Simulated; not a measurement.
# Run report: C$_{2}$H$_{6}$OSi, molecular dynamics (part 1 of 2)

- system: C$_{2}$H$_{6}$OSi, SMILES C[SiH]1CO1
- method: RKS r2SCAN-d3bj/def2-SVP

The geometry comes from this level: PBE0-D4/def2-TZVP. Figures and captions count atoms from 1; the log counts them from 0 in places.

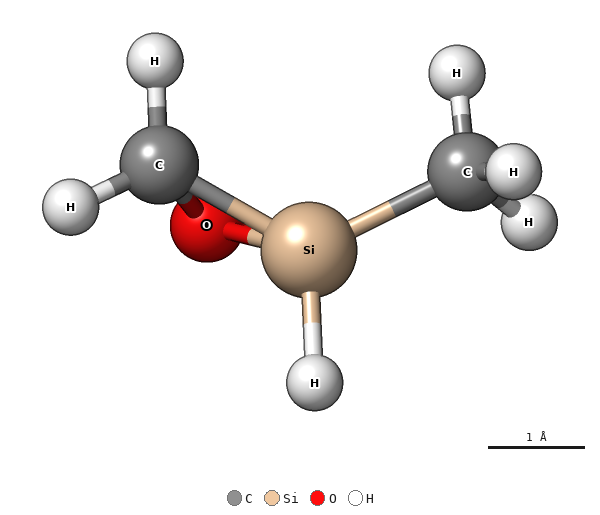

The starting structure (ball-and-stick view, seen at a tilt).

**Input file**
```yaml
crystal:
  periodic: [false, false, false]
  atoms:
    - {symbol: C, position_ang: [-1.036992, 1.169573, -0.071964]}
    - {symbol: Si, position_ang: [0.243765, -0.073965, -0.561508]}
    - {symbol: C, position_ang: [1.091794, -1.156187, 0.607375]}
    - {symbol: O, position_ang: [-0.039353, -1.669368, -0.193721]}
    - {symbol: H, position_ang: [-0.625560, 2.181959, -0.095498]}
    - {symbol: H, position_ang: [-1.403746, 0.962705, 0.934851]}
    - {symbol: H, position_ang: [-1.883728, 1.137318, -0.762828]}
    - {symbol: H, position_ang: [0.830886, 0.182964, -1.897924]}
    - {symbol: H, position_ang: [2.032492, -1.649401, 0.370269]}
    - {symbol: H, position_ang: [0.873542, -1.136599, 1.673948]}
basis:
  gaussian: {orbitals: def2-SVP}
hamiltonian: {xc: {name: r2SCAN}, dispersion: d3bj}
md: {timestep: 1 fs, n_steps: 20, ensemble: nve, temperature: 1500, initial_velocities: maxwell_boltzmann, seed: 52}
```

Hardware: 2 threads of Arm Neoverse V2, 23 GiB of memory available, shared host.

Launch command:
```bash
dft run in.yaml --threads 2 --pin off --events-out ev --progress --plain --max-ram 4352MiB
```

**Log**
```
Warning: the engine holds no damping parameters fitted to this dispersion correction and functional, so the run takes those fitted to r2scan beside the three-body term, which d3bj leaves out (hamiltonian.dispersion, under Limitations)
Functional definition: r2SCAN
  name "r2SCAN"
  cite "Furness, Kaplan, Ning, Perdew & Sun, J. Phys. Chem. Lett. 11, 8208 (2020) doi:10.1021/acs.jpclett.0c02405"
  cite "Furness, Kaplan, Ning, Perdew & Sun, J. Phys. Chem. Lett. 11, 9248 (2020) doi:10.1021/acs.jpclett.0c03077"
  parent r2scan
  parameter k0 = 0.174
  parameter k1 = 0.065
  parameter a1 = 4.9479
  exchange = r2scan_x(k0 = k0, k1 = k1, a1 = a1)
  correlation = r2scan_c
1003 factors; their error is unknown
mean field evaluation 1: about -12077.6799 eV, gradient 6.4e1 eV
mean field evaluation 2: about -12058.9838 eV, gradient 1.1e2 eV
mean field evaluation 4: about -12087.1934 eV, gradient 6.2e0 eV
mean field evaluation 8: about -12087.2815 eV, gradient 1.7e-1 eV
mean field evaluation 16: about -12087.2239 eV, gradient 4.1e-5 eV
mean field -12087.22385455 eV, -444.1972836401 hartree, gradient 9.6e-6 eV, S^2 0.000000; 0 other end points of the search recorded, 0 dependent functions left out
the calculation of the forces begins
reference -12087.22386390 eV, -444.1972839839 hartree; 20, 20 occupied and 70, 70 virtual orbitals, 1003 factors
md step     0: t =     0.00 fs  T =  1500.0 K  F+E_penalty+E_count = -12087.27222691 eV  E_kin = 1.551120 eV  conserved = -12085.72110692 eV  (28 SCF iters)
these checks for a lower state are left out or cut short: starts, cluster_reference, orbital_swaps, neighbouring_geometries, increment
1003 factors; their error is unknown
mean field -12087.10213519 eV, -444.1928105363 hartree, gradient 7.1e-6 eV, S^2 0.000000; 0 other end points of the search recorded, 0 dependent functions left out
[... from here on the field's lines of each further geometry are left out, up to the last ...]
md step     1: t =     1.00 fs  T =  1392.5 K  F+E_penalty+E_count = -12087.15045475 eV  E_kin = 1.439965 eV  conserved = -12085.71048940 eV  (31 SCF iters, 3 dispersion substeps)
md step     2: t =     2.00 fs  T =  1136.4 K  F+E_penalty+E_count = -12086.87421357 eV  E_kin = 1.175150 eV  conserved = -12085.69906320 eV  (30 SCF iters, 3 dispersion substeps)
md step     3: t =     3.00 fs  T =   890.4 K  F+E_penalty+E_count = -12086.61586859 eV  E_kin = 0.920694 eV  conserved = -12085.69517439 eV  (30 SCF iters, 3 dispersion substeps)
md step     4: t =     4.00 fs  T =   725.0 K  F+E_penalty+E_count = -12086.44539007 eV  E_kin = 0.749732 eV  conserved = -12085.69565778 eV  (30 SCF iters, 3 dispersion substeps)
md step     5: t =     5.00 fs  T =   637.6 K  F+E_penalty+E_count = -12086.35776877 eV  E_kin = 0.659295 eV  conserved = -12085.69847418 eV  (30 SCF iters, 3 dispersion substeps)
md step     6: t =     6.00 fs  T =   583.7 K  F+E_penalty+E_count = -12086.30696569 eV  E_kin = 0.603602 eV  conserved = -12085.70336322 eV  (30 SCF iters, 3 dispersion substeps)
md step     7: t =     7.00 fs  T =   505.7 K  F+E_penalty+E_count = -12086.22673823 eV  E_kin = 0.522954 eV  conserved = -12085.70378394 eV  (30 SCF iters, 3 dispersion substeps)
md step     8: t =     8.00 fs  T =   425.9 K  F+E_penalty+E_count = -12086.13295590 eV  E_kin = 0.440446 eV  conserved = -12085.69251023 eV  (30 SCF iters, 3 dispersion substeps)
md step     9: t =     9.00 fs  T =   479.0 K  F+E_penalty+E_count = -12086.18604227 eV  E_kin = 0.495362 eV  conserved = -12085.69068017 eV  (30 SCF iters, 3 dispersion substeps)
md step    10: t =    10.00 fs  T =   675.0 K  F+E_penalty+E_count = -12086.40367242 eV  E_kin = 0.697973 eV  conserved = -12085.70569948 eV  (31 SCF iters, 3 dispersion substeps)
md step    11: t =    11.00 fs  T =   841.5 K  F+E_penalty+E_count = -12086.57931105 eV  E_kin = 0.870132 eV  conserved = -12085.70917923 eV  (31 SCF iters, 3 dispersion substeps)
md step    12: t =    12.00 fs  T =   901.3 K  F+E_penalty+E_count = -12086.63577033 eV  E_kin = 0.931985 eV  conserved = -12085.70378515 eV  (31 SCF iters, 3 dispersion substeps)
md step    13: t =    13.00 fs  T =   899.9 K  F+E_penalty+E_count = -12086.63239894 eV  E_kin = 0.930571 eV  conserved = -12085.70182776 eV  (31 SCF iters, 3 dispersion substeps)
md step    14: t =    14.00 fs  T =   871.7 K  F+E_penalty+E_count = -12086.60313769 eV  E_kin = 0.901373 eV  conserved = -12085.70176510 eV  (31 SCF iters, 3 dispersion substeps)
md step    15: t =    15.00 fs  T =   828.4 K  F+E_penalty+E_count = -12086.55720139 eV  E_kin = 0.856602 eV  conserved = -12085.70059983 eV  (31 SCF iters, 3 dispersion substeps)
md step    16: t =    16.00 fs  T =   786.6 K  F+E_penalty+E_count = -12086.51402119 eV  E_kin = 0.813382 eV  conserved = -12085.70063928 eV  (31 SCF iters, 3 dispersion substeps)
md step    17: t =    17.00 fs  T =   746.7 K  F+E_penalty+E_count = -12086.47531055 eV  E_kin = 0.772178 eV  conserved = -12085.70313296 eV  (30 SCF iters, 3 dispersion substeps)
md step    18: t =    18.00 fs  T =   692.2 K  F+E_penalty+E_count = -12086.41730774 eV  E_kin = 0.715822 eV  conserved = -12085.70148610 eV  (29 SCF iters, 3 dispersion substeps)
md step    19: t =    19.00 fs  T =   663.8 K  F+E_penalty+E_count = -12086.38041133 eV  E_kin = 0.686441 eV  conserved = -12085.69397023 eV  (30 SCF iters, 3 dispersion substeps)
the calculation of the forces begins
reference -12086.40923362 eV, -444.1673468731 hartree; 20, 20 occupied and 70, 70 virtual orbitals, 1003 factors
1003 factors; their error is unknown
mean field evaluation 192: about -12086.4092 eV, gradient 1.9e-2 eV
mean field -12086.40922450 eV, -444.1673465380 hartree, gradient 2.6e-5 eV, S^2 0.000000; 1 other end points of the search recorded, 0 dependent functions left out
the calculation of the forces begins
reference -12086.40923362 eV, -444.1673468731 hartree; 20, 20 occupied and 70, 70 virtual orbitals, 1003 factors
md step    20: t =    20.00 fs  T =   731.9 K  F+E_penalty+E_count = -12086.45788911 eV  E_kin = 0.756832 eV  conserved = -12085.70105725 eV  (29 SCF iters, 3 dispersion substeps)
```

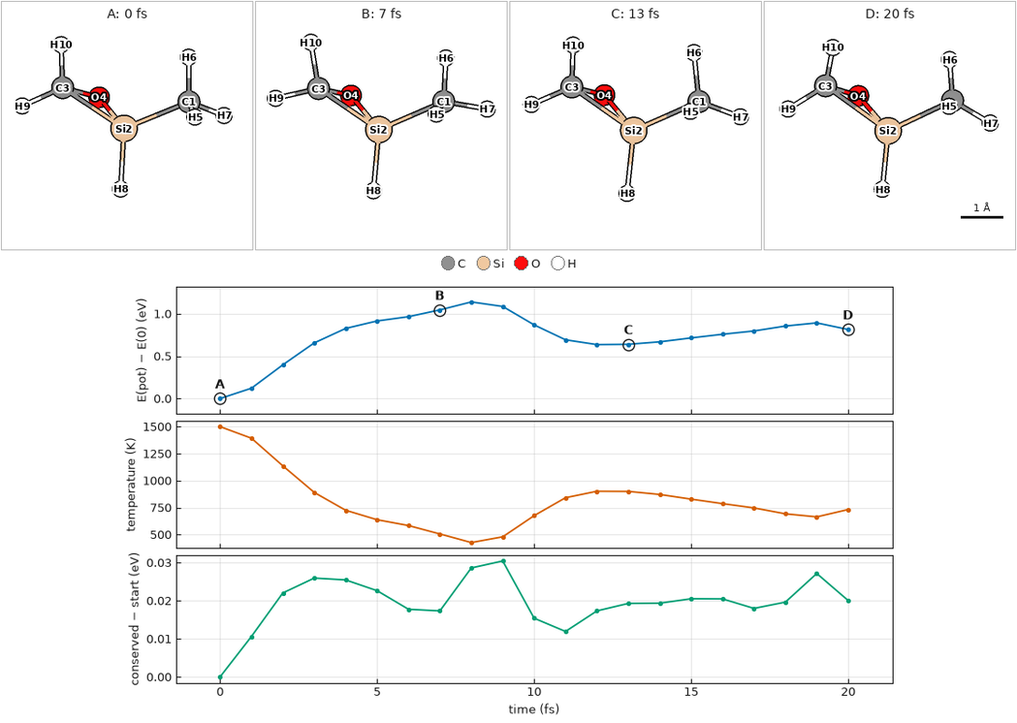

Frames of the molecular dynamics (ball-and-stick, seen at a tilt) above the curves, on which the letters mark them. The trajectory kept here has 21 frames over 20 fs. The temperature starts at 1500 K, ranges from 426 to 1500 K and averages 785 K over the second half. The potential energy ends 0.814 eV above its first value. The conserved quantity stays within 0.03 eV. After an unweighted best fit of the last frame on the first, the root-mean-square displacement is 0.24 Å.

```
Total energy: -12086.45789823 eV, -444.1691352645 hartree
Atom 0 at    -1.050499     1.217548    -0.021353 Å, force     1.850637    -0.429984    -3.220724 eV/Å
Atom 1 at     0.227518    -0.064491    -0.625096 Å, force    -0.520135    -0.717995     1.935925 eV/Å
Atom 2 at     1.051976    -1.197653     0.640397 Å, force     0.300219     2.941535    -0.203769 eV/Å
Atom 3 at     0.006292    -1.753634    -0.162639 Å, force     0.267041     0.602254    -0.539373 eV/Å
Atom 4 at    -0.518324     2.097355     0.233686 Å, force     1.096613     1.224098     0.593141 eV/Å
Atom 5 at    -1.420648     0.804286     0.837105 Å, force    -1.916310    -1.063976     2.520829 eV/Å
Atom 6 at    -1.722324     1.582321    -0.797804 Å, force    -0.769528    -0.458723    -0.001205 eV/Å
Atom 7 at     0.898414     0.260276    -1.853565 Å, force     0.344960    -0.116242    -0.959566 eV/Å
Atom 8 at     2.147689    -1.262769     0.431384 Å, force    -0.638606    -1.078745     0.003052 eV/Å
Atom 9 at     0.802698    -0.806588     1.653832 Å, force    -0.014890    -0.902222    -0.128309 eV/Å
Dipole moment:     0.027918     0.566377    -0.026195 e Å
```

**Trajectory as extended XYZ (Å, eV, eV/Å), 21 frames, from step=0 to step=20**
```
10
Properties=species:S:1:pos:R:3:forces:R:3 step=0 time_fs=0.0 energy=-12087.27223 temperature=1500.0
C    -1.0370    1.1696   -0.0720    0.1700  -0.1403  -0.0303
Si    0.2438   -0.0740   -0.5615    0.0120   0.8635  -0.4183
C     1.0918   -1.1562    0.6074   -0.0676  -0.0300  -0.0338
O    -0.0394   -1.6694   -0.1937   -0.2064  -0.7955   0.1398
H    -0.6256    2.1820   -0.0955    0.0932   0.2899  -0.0035
H    -1.4037    0.9627    0.9349   -0.1201  -0.0509   0.2823
H    -1.8837    1.1373   -0.7628   -0.2463   0.0067  -0.1846
H     0.8309    0.1830   -1.8979    0.0555   0.0224  -0.0864
H     2.0325   -1.6494    0.3703    0.3653  -0.1784  -0.0673
H     0.8735   -1.1366    1.6739   -0.0556   0.0126   0.4022
10
Properties=species:S:1:pos:R:3:forces:R:3 step=1 time_fs=1.0 energy=-12087.15046 temperature=1392.5
C    -1.0395    1.1675   -0.0786    0.0490   0.3531   1.8710
Si    0.2465   -0.0669   -0.5653   -0.5944  -0.1096   0.2926
C     1.0904   -1.1428    0.6054   -0.4020  -0.3661  -0.3829
O    -0.0379   -1.6864   -0.1895   -0.1490   0.0634  -0.0497
H    -0.5647    2.1826   -0.0742   -0.4335  -0.4108  -0.0176
H    -1.4468    0.9591    0.9774    0.6810   0.2390  -1.2463
H    -1.9134    1.1730   -0.7238   -0.2763   0.0729  -0.5181
H     0.8220    0.1746   -1.8681    0.3627   0.1823  -0.7424
H     1.9833   -1.6959    0.3983    1.1082  -0.2727  -0.3699
H     0.8895   -1.1764    1.6551   -0.3456   0.2485   1.1632
10
Properties=species:S:1:pos:R:3:forces:R:3 step=2 time_fs=2.0 energy=-12086.87421 temperature=1136.4
C    -1.0419    1.1658   -0.0838   -0.0874   0.7976   2.8469
Si    0.2491   -0.0599   -0.5690   -1.1521  -0.9488   0.9082
C     1.0888   -1.1296    0.6030   -0.3466  -0.9489  -0.3638
O    -0.0366   -1.7033   -0.1853   -0.1233   0.8374  -0.2305
H    -0.5080    2.1793   -0.0531   -0.9124  -0.8983  -0.0603
H    -1.4833    0.9579    1.0081    1.2042   0.3558  -2.0381
H    -1.9458    1.2093   -0.6897   -0.0614   0.1248  -0.6313
H     0.8166    0.1679   -1.8453    0.6410   0.3222  -1.3302
H     1.9447   -1.7450    0.4229    1.3581  -0.1076  -0.5400
H     0.9021   -1.2137    1.6474   -0.5200   0.4658   1.4390
10
Properties=species:S:1:pos:R:3:forces:R:3 step=3 time_fs=3.0 energy=-12086.61587 temperature=890.4
C    -1.0445    1.1646   -0.0867   -0.3412   1.0794   3.1212
Si    0.2513   -0.0533   -0.5724   -1.5661  -1.5933   1.2118
C     1.0868   -1.1173    0.6004    0.0286  -1.8980   0.1574
O    -0.0354   -1.7197   -0.1812   -0.1110   1.5094  -0.3918
H    -0.4600    2.1673   -0.0325   -1.2467  -1.0858  -0.1104
H    -1.5084    0.9600    1.0192    1.4839   0.3528  -2.2795
H    -1.9787    1.2469   -0.6616    0.3693   0.1290  -0.5853
H     0.8174    0.1644   -1.8353    0.7922   0.4030  -1.6346
H     1.9192   -1.7952    0.4422    1.1334   0.3948  -0.5778
H     0.9097   -1.2466    1.6535   -0.5424   0.7088   1.0889
10
Properties=species:S:1:pos:R:3:forces:R:3 step=4 time_fs=4.0 energy=-12086.44539 temperature=725.0
C    -1.0473    1.1644   -0.0870   -0.6287   1.1804   2.9168
Si    0.2529   -0.0471   -0.5754   -1.7642  -2.0314   1.0763
C     1.0849   -1.1064    0.5979    0.4587  -3.0098   0.9589
O    -0.0342   -1.7353   -0.1773   -0.0934   2.0738  -0.5240
H    -0.4239    2.1450   -0.0130   -1.3949  -0.9837  -0.1488
H    -1.5192    0.9655    1.0085    1.5523   0.2632  -2.0974
H    -2.0081    1.2857   -0.6392    0.8589   0.0796  -0.4970
H     0.8257    0.1647   -1.8409    0.7486   0.4036  -1.5147
H     1.9044   -1.8415    0.4560    0.7234   1.0516  -0.5438
H     0.9122   -1.2728    1.6701   -0.4607   0.9727   0.3736
10
Properties=species:S:1:pos:R:3:forces:R:3 step=5 time_fs=5.0 energy=-12086.35777 temperature=637.6
C    -1.0506    1.1651   -0.0851   -0.7834   1.1095   2.2749
Si    0.2540   -0.0417   -0.5780   -1.7517  -2.3023   0.5757
C     1.0833   -1.0980    0.5962    0.7418  -3.9485   1.6896
O    -0.0330   -1.7496   -0.1738   -0.0612   2.5293  -0.6227
H    -0.4012    2.1133    0.0050   -1.3334  -0.6185  -0.1622
H    -1.5151    0.9736    0.9777    1.3831   0.0843  -1.4633
H    -2.0293    1.3253   -0.6215    1.2431  -0.0021  -0.4503
H     0.8412    0.1689   -1.8610    0.5274   0.3359  -1.0206
H     1.8966   -1.8778    0.4647    0.3793   1.6170  -0.4872
H     0.9102   -1.2896    1.6901   -0.3451   1.1953  -0.3339
```

Timing: the run behind this (10 atoms in its input) took 52 s on 2 threads of Arm Neoverse V2. The machine was shared with other jobs. The program was a development build.
